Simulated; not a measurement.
**TaN (quintet): PBE, BLYP, r2SCAN, B97M-V, PBE0, B3LYP over vertical spin and charge gaps, def2-QZVPP**

Aim: run TaN (quintet) with these functionals over vertical spin and charge gaps, and hold them against the top wave-function level at the same points.

Program: an electronic-structure code, Gaussian basis. Level of theory: def2-QZVPP, all electrons in the functionals. These are calculated values, not measurements.

Plan: PBE, BLYP, r2SCAN, B97M-V, PBE0, B3LYP, at charge 0, quintet; charge 0, triplet; charge 0, septet; charge 1, quartet; charge 1, sextet.

**1. What is computed**

The geometry is a PBE0/def2-TZVP stationary point (not a proven minimum). No spin-orbit coupling is included. Elements past krypton take def2 core potentials.

2 atoms, charge 0, spin multiplicity 5.

Atoms are counted from 1 here; the program's logs count them from 0.

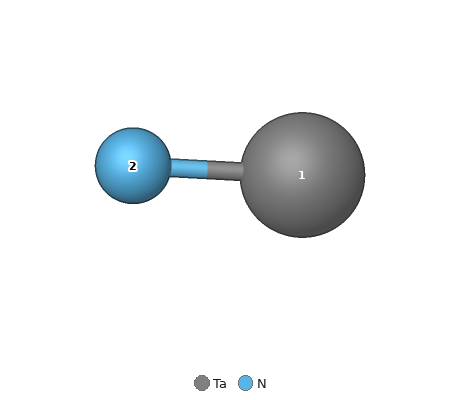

The structure; tantalum grey, nitrogen blue; atoms are numbered from 1 in the order of the file.

No dispersion term is added; B97M-V holds VV10 nonlocal correlation. B3LYP takes the VWN-RPA correlation.

The geometry shown and the zero of energy belong to the point charge 0, quintet. The yardstick, UCCSD(T), and other wave-function levels (R restricted, U unrestricted, valence and pair active spaces) come from earlier runs.

**2. PBE, charge 0, quintet**

The input, in.yaml:

```yaml
crystal:
  periodic: [false, false, false]
  atoms:
    - {symbol: Ta, position_ang: [0.000000, 0.000000, 0.000000]}
    - {symbol: N, position_ang: [0.000000, 0.000000, 1.819600]}
basis:
  gaussian: {orbitals: "def2-QZVPP.json"}
magnetization: {spin_polarized: true, initial_magnetization: 4}
hamiltonian: {xc: {name: PBE}}
output: {orbitals: {seedname: orbitals}}
```

The run is started by

```
$ dft run in.yaml --threads 2 --pin off --events-out ev --progress --plain --max-ram 24576MiB --backend cuda --devices 0, --max-vram 18GiB
```

The log of the run, cut to the lines that bear on the results:

```text
Functional definition: PBE
  name "PBE"
  cite "Perdew, Burke & Ernzerhof, Phys. Rev. Lett. 77, 3865 (1996) doi:10.1103/PhysRevLett.77.3865"
  parent pbe
[...]
561 factors; their error is unknown
[...]
mean field -3036.03456427 eV, -111.5722123386 hartree, gradient 2.3e-6 eV, S^2 6.009884; 10 other end points of the search recorded, 0 dependent functions left out
reference -3036.03460489 eV, -111.5722138314 hartree; 12, 8 occupied and 126, 130 virtual orbitals, 561 factors
Total energy: -3036.03460489 eV, -111.5722138314 hartree
```

Run time: 17 s. Hardware: 1 × H100 (card shared with other runs) with 2 threads of AMD EPYC 7R13, shared host; peak host memory 0.79 GiB.

From the report: ⟨S²⟩ of the determinant 6.010 (pure quintet: 6.00).

**3. PBE, charge 0, triplet**

Changes to in.yaml since step 2:

```diff
@@ -7,3 +7,3 @@
   gaussian: {orbitals: "def2-QZVPP.json"}
-magnetization: {spin_polarized: true, initial_magnetization: 4}
+magnetization: {spin_polarized: true, initial_magnetization: 2}
 hamiltonian: {xc: {name: PBE}}
```

Same command.

The log of the run, cut to the lines that bear on the results:

```text
Functional definition: PBE
  name "PBE"
  cite "Perdew, Burke & Ernzerhof, Phys. Rev. Lett. 77, 3865 (1996) doi:10.1103/PhysRevLett.77.3865"
  parent pbe
[...]
561 factors; their error is unknown
[...]
mean field -3037.89136651 eV, -111.6404485624 hartree, gradient 2.2e-5 eV, S^2 2.039889; 6 other end points of the search recorded, 0 dependent functions left out
reference -3037.89140507 eV, -111.6404499794 hartree; 11, 9 occupied and 127, 129 virtual orbitals, 561 factors
Total energy: -3037.89140507 eV, -111.6404499794 hartree
```

It took 12 s on 1 × H100 (card shared with other runs) with 2 threads of AMD EPYC 7R13, shared host; peak host memory 0.79 GiB.

From the report: ⟨S²⟩ of the determinant 2.040 (pure triplet: 2.00).

From charge 0, quintet: -1.857 eV.

**4. PBE, charge 0, septet**

Changes to in.yaml since step 3:

```diff
@@ -7,3 +7,3 @@
   gaussian: {orbitals: "def2-QZVPP.json"}
-magnetization: {spin_polarized: true, initial_magnetization: 2}
+magnetization: {spin_polarized: true, initial_magnetization: 6}
 hamiltonian: {xc: {name: PBE}}
```

Same command.

The log of the run, cut to the lines that bear on the results:

```text
Functional definition: PBE
  name "PBE"
  cite "Perdew, Burke & Ernzerhof, Phys. Rev. Lett. 77, 3865 (1996) doi:10.1103/PhysRevLett.77.3865"
  parent pbe
[...]
561 factors; their error is unknown
[...]
mean field -3032.43259606 eV, -111.4398424484 hartree, gradient 1.9e-6 eV, S^2 12.003784; 12 other end points of the search recorded, 0 dependent functions left out
reference -3032.43263714 eV, -111.4398439583 hartree; 13, 7 occupied and 125, 131 virtual orbitals, 561 factors
Total energy: -3032.43263714 eV, -111.4398439583 hartree
```

It took 16 s on 1 × H100 (card shared with other runs) with 2 threads of AMD EPYC 7R13, shared host; peak host memory 0.78 GiB.

From the report: ⟨S²⟩ of the determinant 12.004 (pure septet: 12.00).

From charge 0, quintet: +3.602 eV.

**5. PBE, charge 1, quartet**

Changes to in.yaml since step 4:

```diff
@@ -7,3 +7,4 @@
   gaussian: {orbitals: "def2-QZVPP.json"}
-magnetization: {spin_polarized: true, initial_magnetization: 6}
+total_charge: 1
+magnetization: {spin_polarized: true, initial_magnetization: 3}
 hamiltonian: {xc: {name: PBE}}
```

Launched as before.

The log of the run, cut to the lines that bear on the results:

```text
Functional definition: PBE
  name "PBE"
  cite "Perdew, Burke & Ernzerhof, Phys. Rev. Lett. 77, 3865 (1996) doi:10.1103/PhysRevLett.77.3865"
  parent pbe
[...]
561 factors; their error is unknown
[...]
mean field -3028.51228099 eV, -111.2957735272 hartree, gradient 7.8e-6 eV, S^2 3.757734; 16 other end points of the search recorded, 0 dependent functions left out
reference -3028.51231879 eV, -111.2957749163 hartree; 11, 8 occupied and 127, 130 virtual orbitals, 561 factors
Total energy: -3028.51231879 eV, -111.2957749163 hartree
```

It took 11 s on 1 × H100 (card shared with other runs) with 2 threads of AMD EPYC 7R13, shared host; peak host memory 0.78 GiB.

From the report: ⟨S²⟩ of the determinant 3.758 (pure quartet: 3.75).

From charge 0, quintet: +7.522 eV.

**6. PBE, charge 1, sextet**

Changes to in.yaml since step 5:

```diff
@@ -8,3 +8,3 @@
 total_charge: 1
-magnetization: {spin_polarized: true, initial_magnetization: 3}
+magnetization: {spin_polarized: true, initial_magnetization: 5}
 hamiltonian: {xc: {name: PBE}}
```

Launched as before.

The log of the run, cut to the lines that bear on the results:

```text
Functional definition: PBE
  name "PBE"
  cite "Perdew, Burke & Ernzerhof, Phys. Rev. Lett. 77, 3865 (1996) doi:10.1103/PhysRevLett.77.3865"
  parent pbe
[...]
561 factors; their error is unknown
[...]
mean field -3026.21410621 eV, -111.2113171617 hartree, gradient 3.0e-6 eV, S^2 8.753355; 12 other end points of the search recorded, 0 dependent functions left out
reference -3026.21414499 eV, -111.2113185869 hartree; 12, 7 occupied and 126, 131 virtual orbitals, 561 factors
Total energy: -3026.21414499 eV, -111.2113185869 hartree
```

It took 11 s on 1 × H100 (card shared with other runs) with 2 threads of AMD EPYC 7R13, shared host; peak host memory 0.79 GiB.

From the report: ⟨S²⟩ of the determinant 8.753 (pure sextet: 8.75).

From charge 0, quintet: +9.820 eV.

**7. BLYP, charge 0, quintet**

The input, in.yaml:

```yaml
crystal:
  periodic: [false, false, false]
  atoms:
    - {symbol: Ta, position_ang: [0.000000, 0.000000, 0.000000]}
    - {symbol: N, position_ang: [0.000000, 0.000000, 1.819600]}
basis:
  gaussian: {orbitals: "def2-QZVPP.json"}
magnetization: {spin_polarized: true, initial_magnetization: 4}
hamiltonian: {xc: {name: BLYP}}
```

Launched as before.

The log of the run, cut to the lines that bear on the results:

```text
Functional definition: BLYP
  name "BLYP"
  cite "Becke, Phys. Rev. A 38, 3098 (1988) doi:10.1103/PhysRevA.38.3098"
  cite "Lee, Yang & Parr, Phys. Rev. B 37, 785 (1988) doi:10.1103/PhysRevB.37.785"
[...]
561 factors; their error is unknown
[...]
mean field -3036.25623734 eV, -111.5803586739 hartree, gradient 5.0e-6 eV, S^2 6.004845; 10 other end points of the search recorded, 0 dependent functions left out
reference -3036.25648427 eV, -111.5803677483 hartree; 12, 8 occupied and 126, 130 virtual orbitals, 561 factors
Total energy: -3036.25648427 eV, -111.5803677483 hartree
```

Run time: 17 s. Hardware: 1 × H100 (card shared with other runs) with 2 threads of AMD EPYC 7R13, shared host; peak host memory 0.79 GiB.

From the report: ⟨S²⟩ of the determinant 6.005 (pure quintet: 6.00).

**8. BLYP, charge 0, triplet**

Changes to in.yaml since step 7:

```diff
@@ -7,3 +7,3 @@
   gaussian: {orbitals: "def2-QZVPP.json"}
-magnetization: {spin_polarized: true, initial_magnetization: 4}
+magnetization: {spin_polarized: true, initial_magnetization: 2}
 hamiltonian: {xc: {name: BLYP}}
```

The command is unchanged.

The log of the run, cut to the lines that bear on the results:

```text
Functional definition: BLYP
  name "BLYP"
  cite "Becke, Phys. Rev. A 38, 3098 (1988) doi:10.1103/PhysRevA.38.3098"
  cite "Lee, Yang & Parr, Phys. Rev. B 37, 785 (1988) doi:10.1103/PhysRevB.37.785"
[...]
561 factors; their error is unknown
[...]
mean field -3038.24885817 eV, -111.6535861385 hartree, gradient 1.9e-5 eV, S^2 2.020547; 6 other end points of the search recorded, 0 dependent functions left out
reference -3038.24910284 eV, -111.6535951302 hartree; 11, 9 occupied and 127, 129 virtual orbitals, 561 factors
Total energy: -3038.24910284 eV, -111.6535951302 hartree
```

Wall time 14 s (1 × H100 (card shared with other runs) with 2 threads of AMD EPYC 7R13, shared host); peak host memory 0.8 GiB.

From the report: ⟨S²⟩ of the determinant 2.021 (pure triplet: 2.00).

From charge 0, quintet: -1.993 eV.

**9. BLYP, charge 0, septet**

Changes to in.yaml since step 8:

```diff
@@ -7,3 +7,3 @@
   gaussian: {orbitals: "def2-QZVPP.json"}
-magnetization: {spin_polarized: true, initial_magnetization: 2}
+magnetization: {spin_polarized: true, initial_magnetization: 6}
 hamiltonian: {xc: {name: BLYP}}
```

The command is unchanged.

The log of the run, cut to the lines that bear on the results:

```text
Functional definition: BLYP
  name "BLYP"
  cite "Becke, Phys. Rev. A 38, 3098 (1988) doi:10.1103/PhysRevA.38.3098"
  cite "Lee, Yang & Parr, Phys. Rev. B 37, 785 (1988) doi:10.1103/PhysRevB.37.785"
[...]
561 factors; their error is unknown
[...]
mean field -3032.47501612 eV, -111.4414013571 hartree, gradient 9.1e-6 eV, S^2 12.003451; 16 other end points of the search recorded, 0 dependent functions left out
reference -3032.47526462 eV, -111.4414104893 hartree; 13, 7 occupied and 125, 131 virtual orbitals, 561 factors
Total energy: -3032.47526462 eV, -111.4414104893 hartree
```

Run time: 18 s. Hardware: 1 × H100 (card shared with other runs) with 2 threads of AMD EPYC 7R13, shared host; peak host memory 0.78 GiB.

From the report: ⟨S²⟩ of the determinant 12.003 (pure septet: 12.00).

From charge 0, quintet: +3.781 eV.

**10. BLYP, charge 1, quartet**

Changes to in.yaml since step 9:

```diff
@@ -7,3 +7,4 @@
   gaussian: {orbitals: "def2-QZVPP.json"}
-magnetization: {spin_polarized: true, initial_magnetization: 6}
+total_charge: 1
+magnetization: {spin_polarized: true, initial_magnetization: 3}
 hamiltonian: {xc: {name: BLYP}}
```

Launched as before.

The log of the run, cut to the lines that bear on the results:

```text
Functional definition: BLYP
  name "BLYP"
  cite "Becke, Phys. Rev. A 38, 3098 (1988) doi:10.1103/PhysRevA.38.3098"
  cite "Lee, Yang & Parr, Phys. Rev. B 37, 785 (1988) doi:10.1103/PhysRevB.37.785"
[...]
561 factors; their error is unknown
[...]
mean field -3028.97784063 eV, -111.3128825282 hartree, gradient 4.2e-6 eV, S^2 3.754366; 15 other end points of the search recorded, 0 dependent functions left out
reference -3028.97809143 eV, -111.3128917448 hartree; 11, 8 occupied and 127, 130 virtual orbitals, 561 factors
Total energy: -3028.97809143 eV, -111.3128917448 hartree
```

Wall time 15 s (1 × H100 (card shared with other runs) with 2 threads of AMD EPYC 7R13, shared host); peak host memory 0.78 GiB.

From the report: ⟨S²⟩ of the determinant 3.754 (pure quartet: 3.75).

From charge 0, quintet: +7.278 eV.

**11. BLYP, charge 1, sextet**

Changes to in.yaml since step 10:

```diff
@@ -8,3 +8,3 @@
 total_charge: 1
-magnetization: {spin_polarized: true, initial_magnetization: 3}
+magnetization: {spin_polarized: true, initial_magnetization: 5}
 hamiltonian: {xc: {name: BLYP}}
```

Launched as before.

The log of the run, cut to the lines that bear on the results:

```text
Functional definition: BLYP
  name "BLYP"
  cite "Becke, Phys. Rev. A 38, 3098 (1988) doi:10.1103/PhysRevA.38.3098"
  cite "Lee, Yang & Parr, Phys. Rev. B 37, 785 (1988) doi:10.1103/PhysRevB.37.785"
[...]
561 factors; their error is unknown
[...]
mean field -3026.49056003 eV, -111.2214766522 hartree, gradient 4.2e-6 eV, S^2 8.753197; 12 other end points of the search recorded, 0 dependent functions left out
reference -3026.49081330 eV, -111.2214859595 hartree; 12, 7 occupied and 126, 131 virtual orbitals, 561 factors
Total energy: -3026.49081330 eV, -111.2214859595 hartree
```

Wall time 9 s (1 × H100 (card shared with other runs) with 2 threads of AMD EPYC 7R13, shared host); peak host memory 0.79 GiB.

From the report: ⟨S²⟩ of the determinant 8.753 (pure sextet: 8.75).

From charge 0, quintet: +9.766 eV.

**12. r2SCAN, charge 0, quintet**

The input, in.yaml:

```yaml
crystal:
  periodic: [false, false, false]
  atoms:
    - {symbol: Ta, position_ang: [0.000000, 0.000000, 0.000000]}
    - {symbol: N, position_ang: [0.000000, 0.000000, 1.819600]}
basis:
  gaussian: {orbitals: "def2-QZVPP.json"}
magnetization: {spin_polarized: true, initial_magnetization: 4}
hamiltonian: {xc: {name: r2SCAN}}
```

Same command.

The log of the run, cut to the lines that bear on the results:

```text
Functional definition: r2SCAN
  name "r2SCAN"
  cite "Furness, Kaplan, Ning, Perdew & Sun, J. Phys. Chem. Lett. 11, 8208 (2020) doi:10.1021/acs.jpclett.0c02405"
  cite "Furness, Kaplan, Ning, Perdew & Sun, J. Phys. Chem. Lett. 11, 9248 (2020) doi:10.1021/acs.jpclett.0c03077"
  parent r2scan
[...]
561 factors; their error is unknown
[...]
mean field -3036.86632593 eV, -111.6027790158 hartree, gradient 1.5e-6 eV, S^2 6.018279; 15 other end points of the search recorded, 0 dependent functions left out
reference -3036.86634357 eV, -111.6027796642 hartree; 12, 8 occupied and 126, 130 virtual orbitals, 561 factors
Total energy: -3036.86634357 eV, -111.6027796642 hartree
```

Run time: 21 s. Hardware: 1 × H100 (card shared with other runs) with 2 threads of AMD EPYC 7R13, shared host; peak host memory 0.82 GiB.

From the report: ⟨S²⟩ of the determinant 6.018 (pure quintet: 6.00).

**13. r2SCAN, charge 0, triplet**

Changes to in.yaml since step 12:

```diff
@@ -7,3 +7,3 @@
   gaussian: {orbitals: "def2-QZVPP.json"}
-magnetization: {spin_polarized: true, initial_magnetization: 4}
+magnetization: {spin_polarized: true, initial_magnetization: 2}
 hamiltonian: {xc: {name: r2SCAN}}
```

Same command.

The log of the run, cut to the lines that bear on the results:

```text
Functional definition: r2SCAN
  name "r2SCAN"
  cite "Furness, Kaplan, Ning, Perdew & Sun, J. Phys. Chem. Lett. 11, 8208 (2020) doi:10.1021/acs.jpclett.0c02405"
  cite "Furness, Kaplan, Ning, Perdew & Sun, J. Phys. Chem. Lett. 11, 9248 (2020) doi:10.1021/acs.jpclett.0c03077"
  parent r2scan
[...]
561 factors; their error is unknown
[...]
mean field -3038.50249542 eV, -111.6629071358 hartree, gradient 4.2e-5 eV, S^2 2.098458; 4 other end points of the search recorded, 0 dependent functions left out
reference -3038.50251335 eV, -111.6629077947 hartree; 11, 9 occupied and 127, 129 virtual orbitals, 561 factors
Total energy: -3038.50251335 eV, -111.6629077947 hartree
```

It took 11 s on 1 × H100 (card shared with other runs) with 2 threads of AMD EPYC 7R13, shared host; peak host memory 0.82 GiB.

From the report: ⟨S²⟩ of the determinant 2.098 (pure triplet: 2.00).

From charge 0, quintet: -1.636 eV.

**14. r2SCAN, charge 0, septet**

Changes to in.yaml since step 13:

```diff
@@ -7,3 +7,3 @@
   gaussian: {orbitals: "def2-QZVPP.json"}
-magnetization: {spin_polarized: true, initial_magnetization: 2}
+magnetization: {spin_polarized: true, initial_magnetization: 6}
 hamiltonian: {xc: {name: r2SCAN}}
```

Same command.

The log of the run, cut to the lines that bear on the results:

```text
Functional definition: r2SCAN
  name "r2SCAN"
  cite "Furness, Kaplan, Ning, Perdew & Sun, J. Phys. Chem. Lett. 11, 8208 (2020) doi:10.1021/acs.jpclett.0c02405"
  cite "Furness, Kaplan, Ning, Perdew & Sun, J. Phys. Chem. Lett. 11, 9248 (2020) doi:10.1021/acs.jpclett.0c03077"
  parent r2scan
[...]
561 factors; their error is unknown
[...]
mean field -3033.62979922 eV, -111.4838388533 hartree, gradient 4.3e-6 eV, S^2 12.008259; 24 other end points of the search recorded, 0 dependent functions left out
reference -3033.62981799 eV, -111.4838395429 hartree; 13, 7 occupied and 125, 131 virtual orbitals, 561 factors
Total energy: -3033.62981799 eV, -111.4838395429 hartree
```

It took 24 s on 1 × H100 (card shared with other runs) with 2 threads of AMD EPYC 7R13, shared host; peak host memory 0.83 GiB.

From the report: ⟨S²⟩ of the determinant 12.008 (pure septet: 12.00).

From charge 0, quintet: +3.237 eV.

**15. r2SCAN, charge 1, quartet**

Changes to in.yaml since step 14:

```diff
@@ -7,3 +7,4 @@
   gaussian: {orbitals: "def2-QZVPP.json"}
-magnetization: {spin_polarized: true, initial_magnetization: 6}
+total_charge: 1
+magnetization: {spin_polarized: true, initial_magnetization: 3}
 hamiltonian: {xc: {name: r2SCAN}}
```

The command is unchanged.

The log of the run, cut to the lines that bear on the results:

```text
Functional definition: r2SCAN
  name "r2SCAN"
  cite "Furness, Kaplan, Ning, Perdew & Sun, J. Phys. Chem. Lett. 11, 8208 (2020) doi:10.1021/acs.jpclett.0c02405"
  cite "Furness, Kaplan, Ning, Perdew & Sun, J. Phys. Chem. Lett. 11, 9248 (2020) doi:10.1021/acs.jpclett.0c03077"
  parent r2scan
[...]
561 factors; their error is unknown
[...]
mean field -3029.36373403 eV, -111.3270638490 hartree, gradient 2.9e-6 eV, S^2 3.767999; 18 other end points of the search recorded, 0 dependent functions left out
reference -3029.36374661 eV, -111.3270643116 hartree; 11, 8 occupied and 127, 130 virtual orbitals, 561 factors
Total energy: -3029.36374661 eV, -111.3270643116 hartree
```

It took 24 s on 1 × H100 (card shared with other runs) with 2 threads of AMD EPYC 7R13, shared host; peak host memory 0.83 GiB.

From the report: ⟨S²⟩ of the determinant 3.768 (pure quartet: 3.75).

From charge 0, quintet: +7.503 eV.

**16. r2SCAN, charge 1, sextet**

Changes to in.yaml since step 15:

```diff
@@ -8,3 +8,3 @@
 total_charge: 1
-magnetization: {spin_polarized: true, initial_magnetization: 3}
+magnetization: {spin_polarized: true, initial_magnetization: 5}
 hamiltonian: {xc: {name: r2SCAN}}
```

Launched as before.

The log of the run, cut to the lines that bear on the results:

```text
Functional definition: r2SCAN
  name "r2SCAN"
  cite "Furness, Kaplan, Ning, Perdew & Sun, J. Phys. Chem. Lett. 11, 8208 (2020) doi:10.1021/acs.jpclett.0c02405"
  cite "Furness, Kaplan, Ning, Perdew & Sun, J. Phys. Chem. Lett. 11, 9248 (2020) doi:10.1021/acs.jpclett.0c03077"
  parent r2scan
[...]
561 factors; their error is unknown
[...]
mean field -3027.32798546 eV, -111.2522514692 hartree, gradient 6.9e-6 eV, S^2 8.756582; 11 other end points of the search recorded, 0 dependent functions left out
reference -3027.32799789 eV, -111.2522519257 hartree; 12, 7 occupied and 126, 131 virtual orbitals, 561 factors
Total energy: -3027.32799789 eV, -111.2522519257 hartree
```

It took 14 s on 1 × H100 (card shared with other runs) with 2 threads of AMD EPYC 7R13, shared host; peak host memory 0.83 GiB.

From the report: ⟨S²⟩ of the determinant 8.757 (pure sextet: 8.75).

From charge 0, quintet: +9.538 eV.

**17. B97M-V, charge 0, quintet**

The input, in.yaml:

```yaml
crystal:
  periodic: [false, false, false]
  atoms:
    - {symbol: Ta, position_ang: [0.000000, 0.000000, 0.000000]}
    - {symbol: N, position_ang: [0.000000, 0.000000, 1.819600]}
basis:
  gaussian: {orbitals: "def2-QZVPP.json"}
magnetization: {spin_polarized: true, initial_magnetization: 4}
hamiltonian: {xc: {name: B97M-V}}
```

Same command.

The log of the run, cut to the lines that bear on the results:

```text
Functional definition: B97M-V
  name "B97M-V"
  cite "Mardirossian & Head-Gordon, J. Chem. Phys. 142, 074111 (2015) doi:10.1063/1.4907719"
  cite "Becke, J. Chem. Phys. 107, 8554 (1997) doi:10.1063/1.475007"
  cite "Vydrov & Van Voorhis, J. Chem. Phys. 133, 244103 (2010) doi:10.1063/1.3521275"
  # Of w^i u^j: cxij and so on, Table III.
[...]
  gx(w, u) = cx00 + cx01*u + cx02*u^2 + (cx10 + cx11*u)*w
[...]
  gos(w, u) = cos00 + cos01*u + cos03*u^3 + cos10*w + cos32*w^3*u^2
[...]
      + integral(e_c_pw_mod_opposite_spin*gos(b97_w_opposite, b97_u_opposite)) + vv10(b, c)
561 factors; their error is unknown
[...]
mean field -3036.39562511 eV, -111.5854810798 hartree, gradient 3.2e-6 eV, S^2 6.017692; 11 other end points of the search recorded, 0 dependent functions left out
reference -3036.39568495 eV, -111.5854832790 hartree; 12, 8 occupied and 126, 130 virtual orbitals, 561 factors
Total energy: -3036.39568495 eV, -111.5854832790 hartree
```

It took 20 s on 1 × H100 (card shared with other runs) with 2 threads of AMD EPYC 7R13, shared host; peak host memory 0.9 GiB.

From the report: ⟨S²⟩ of the determinant 6.018 (pure quintet: 6.00).

**18. B97M-V, charge 0, triplet**

Changes to in.yaml since step 17:

```diff
@@ -7,3 +7,3 @@
   gaussian: {orbitals: "def2-QZVPP.json"}
-magnetization: {spin_polarized: true, initial_magnetization: 4}
+magnetization: {spin_polarized: true, initial_magnetization: 2}
 hamiltonian: {xc: {name: B97M-V}}
```

Launched as before.

The log of the run, cut to the lines that bear on the results:

```text
Functional definition: B97M-V
  name "B97M-V"
  cite "Mardirossian & Head-Gordon, J. Chem. Phys. 142, 074111 (2015) doi:10.1063/1.4907719"
  cite "Becke, J. Chem. Phys. 107, 8554 (1997) doi:10.1063/1.475007"
  cite "Vydrov & Van Voorhis, J. Chem. Phys. 133, 244103 (2010) doi:10.1063/1.3521275"
  # Of w^i u^j: cxij and so on, Table III.
[...]
  gx(w, u) = cx00 + cx01*u + cx02*u^2 + (cx10 + cx11*u)*w
[...]
  gos(w, u) = cos00 + cos01*u + cos03*u^3 + cos10*w + cos32*w^3*u^2
[...]
      + integral(e_c_pw_mod_opposite_spin*gos(b97_w_opposite, b97_u_opposite)) + vv10(b, c)
561 factors; their error is unknown
[...]
mean field -3038.09187418 eV, -111.6478170834 hartree, gradient 4.8e-5 eV, S^2 2.087430; 2 other end points of the search recorded, 0 dependent functions left out
reference -3038.09193099 eV, -111.6478191713 hartree; 11, 9 occupied and 127, 129 virtual orbitals, 561 factors
Total energy: -3038.09193099 eV, -111.6478191713 hartree
```

It took 13 s on 1 × H100 (card shared with other runs) with 2 threads of AMD EPYC 7R13, shared host; peak host memory 0.88 GiB.

From the report: ⟨S²⟩ of the determinant 2.087 (pure triplet: 2.00).

From charge 0, quintet: -1.696 eV.

[end of part 1 of 2]
